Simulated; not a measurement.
# Formation energy of O_i in ZrO₂

An O interstitial, placed in a void with 6 neighbours (O_i) in ZrO₂ (P2₁/c), in a supercell of 96 atoms. The total energies were computed with r²SCAN. Formation energies are given with chemical potentials of the pure elements. For O this is the O-rich limit, where the defect costs the least; under Zr-rich conditions every energy is 5.61 eV higher. Each straight piece belongs to one charge state, whose charge is the slope; dots mark the transition levels.

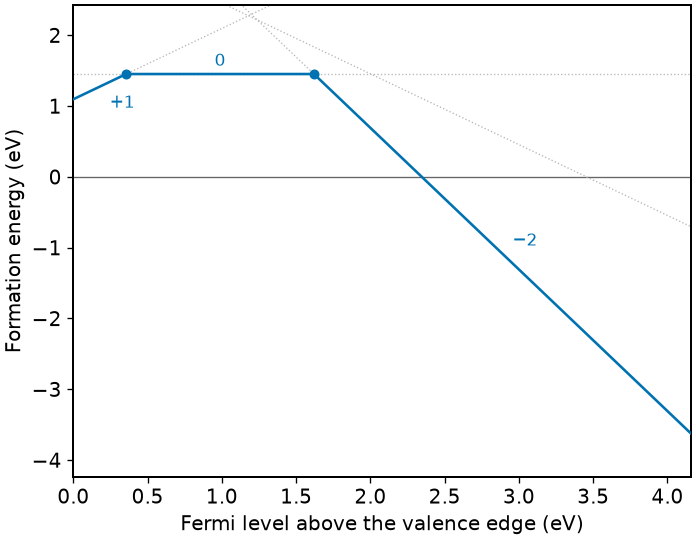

## Read from the plot

1. Which charge state is the lowest with the Fermi level 2.5 eV above the valence edge, and what does the defect cost there?
2. Where is the level ε(+1/0)?
3. Does it act as a donor or an acceptor when the Fermi level is in the middle of the gap?

## Answers

1. −2, at −0.31 eV.
2. 0.36 eV above the valence edge, which is 3.80 eV below the conduction edge.
3. As an acceptor: it is negatively charged.

Where a line runs below zero the crystal would take up the defect until the Fermi level has moved. Charge states from +1 to −2 were run. Only this site was run; in some charge states another one may be lower. The corrections for finite cell size reach 0.17 eV. The gap is 4.16 eV in r²SCAN, as a rule still less than the measured one.

Wall times in the study that this comes from, which may hold more runs than are used here, on shared hosts:

| run | level | formula | atoms | charge | k-mesh | cutoff | hardware | runs | wall time |
| --- | --- | --- | --- | --- | --- | --- | --- | --- | --- |
| relaxation of atoms | r2SCAN | Zr32O65 | 97 | -2 to 0 | 1×1×1 | 500 eV | 1 × NVIDIA H100 80GB HBM3 with 6 threads of AMD EPYC 7R13 (Zen 3) | 2 | 22 to 30 s each |
| relaxation of atoms | r2SCAN, spin-polarised | Zr32O65 | 97 | -2 to +1 | 1×1×1 | 500 eV | 1 × NVIDIA H100 80GB HBM3 with 6 threads of AMD EPYC 7R13 (Zen 3) | 4 | 28 to 41 s each |
| relaxation of atoms and bands | r2SCAN | ZrO2 | 12 | 0 | 2×2×2 | 500 eV | 6 threads of AMD EPYC 7R13 (Zen 3) | 1 | 28 s |
| SCF, from a saved state | r2SCAN | Zr32O65 | 97 | -2 to 0 | 2×2×2 | 500 eV | 1 × NVIDIA H100 80GB HBM3 with 6 threads of AMD EPYC 7R13 (Zen 3) | 6 | 7.6 to 12 s each |
| SCF and fields at the nuclei, from a saved state | r2SCAN, spin-polarised | Zr32O65 | 97 | -2 to +1 | 2×2×2 | 500 eV | 1 × NVIDIA H100 80GB HBM3 with 6 threads of AMD EPYC 7R13 (Zen 3) | 4 | 29 to 33 s each |
| SCF and bands | r2SCAN | ZrO2 | 12 | 0 | 4×4×4 | 500 eV | 6 threads of AMD EPYC 7R13 (Zen 3) | 1 | 18 s |
| place-levels (post-processing) | r2SCAN | Zr32O65 | 97 | 0 | – | – | 6 threads of AMD EPYC 7R13 (Zen 3) | 1 | 0.72 s |

Each time is that of one step. Some steps read the files of earlier runs, which need not all be listed here.
